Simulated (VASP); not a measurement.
# LaC2: energy above the fitted minimum against volume, fitted and tested on a withheld row

System: LaC2, 1 La and 2 C in the cell, space group I4/mmm. From the study “LaC2: structure and properties in VASP”.

Method: Birch-Murnaghan fit, r2SCAN with rVV10; plane waves and PAW (VASP 6.6.1). Spin-orbit coupling is left out, and with elements this heavy it would split and shift bands near the Fermi level. The k-sampling is coarse for a metal, so the Fermi level, pressures and the shape of the cell carry errors. With an odd electron count and no spin the cell is a metal by construction. No search among competing phases was made, and a listed structure need not be the one stable at ambient conditions. All values are for a static lattice at zero temperature.

Computed values, one withheld:

| volume (Å³/atom) | energy above the fitted minimum (eV/atom) |
| --- | --- |
| 15.912 | 0.02776 |
| 16.251 | 0.01203 |
| 16.589 | 0.00300 |
| 16.928 | 0.00001 |
| 17.267 | ? |
| 17.605 | 0.00991 |
| 17.944 | 0.02182 |

**Question.** Choose a law, fit it, and give the withheld energy above the fitted minimum (volume = 17.267 Å³/atom).

**Law.** Energy against volume follows the Birch–Murnaghan form, which is a polynomial in the Eulerian strain: third order, a cubic in t = (V/16.928)^(−2/3) − 1. In symbols, E = c0 + c1 t + c2 t² + c3 t³, with energy above the fitted minimum in eV/atom.

**Fit.** Least squares on 6 rows gives c0 = 1.0399e-5, c1 = 0.0122596, c2 = 15.3417 and c3 = 0.117082.

| volume (Å³/atom) | t | computed | fit | computed − fit |
| --- | --- | --- | --- | --- |
| 15.912 | 0.042127 | 0.02776 | 0.027762 | -0.000002 |
| 16.251 | 0.027583 | 0.01203 | 0.012024 | 0.000006 |
| 16.589 | 0.013578 | 0.00300 | 0.003005 | -0.000005 |
| 16.928 | 0 | 0.00001 | 0.000010 | 0.000000 |
| 17.605 | -0.025804 | 0.00991 | 0.009907 | 0.000003 |
| 17.944 | -0.038113 | 0.02182 | 0.021822 | -0.000002 |

The slope vanishes at t = -4.00e-4, so the minimum lies at V = 16.928 × (1 + t)^(−3/2) = 16.94 Å³/atom. There B = V d²E/dV² = (4/9)(1 + t)² (d²E/dt²) / V = 129 GPa.

**Prediction.** At volume = 17.267 Å³/atom, t = -0.013132, so the law predicts 0.002495 eV/atom. The computed value is 0.00247 eV/atom, 0.000025 below the prediction. The row lies between fitted rows, so this is an interpolation. The miss is 6.6 times the rms residual of the fit, 0.000004.

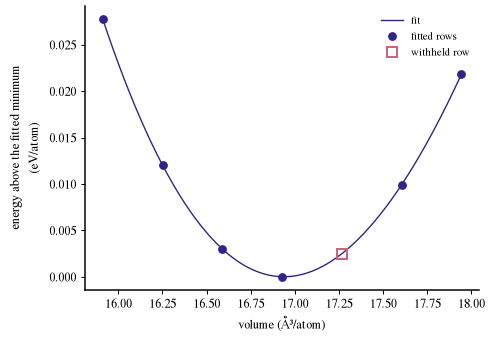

The rows, the fitted law and the withheld row.

Measured cost of this study's runs, whether or not they are used above (VASP, r2SCAN+rVV10, LaC2, 3 atoms, cutoff 520 eV), all on 2 MPI ranks of AMD EPYC 7R43 (Zen 3), shared host:

| run | k-mesh | runs | wall time |
| --- | --- | --- | --- |
| cell relaxation | 7×7×7 | 1 | 9.2 min |
| SCF | 7×7×7 | 8 | 2.3 to 4.4 min each |
| SCF and bands | 7×7×7 | 1 | 7.2 min |
| SCF and DOS | 10×10×10 | 1 | 8.2 min |

[Hosts, paths, dates, database ids (printed as entryN), source tags and the programs' standing remarks are cut or masked in the printed files.]

[A measured line is paired with the nearest computed mode of its activity, which favours agreement.]

[In band tables of VASP the shares of atoms and orbitals are scaled to a sum of 1 inside the atoms' spheres.]
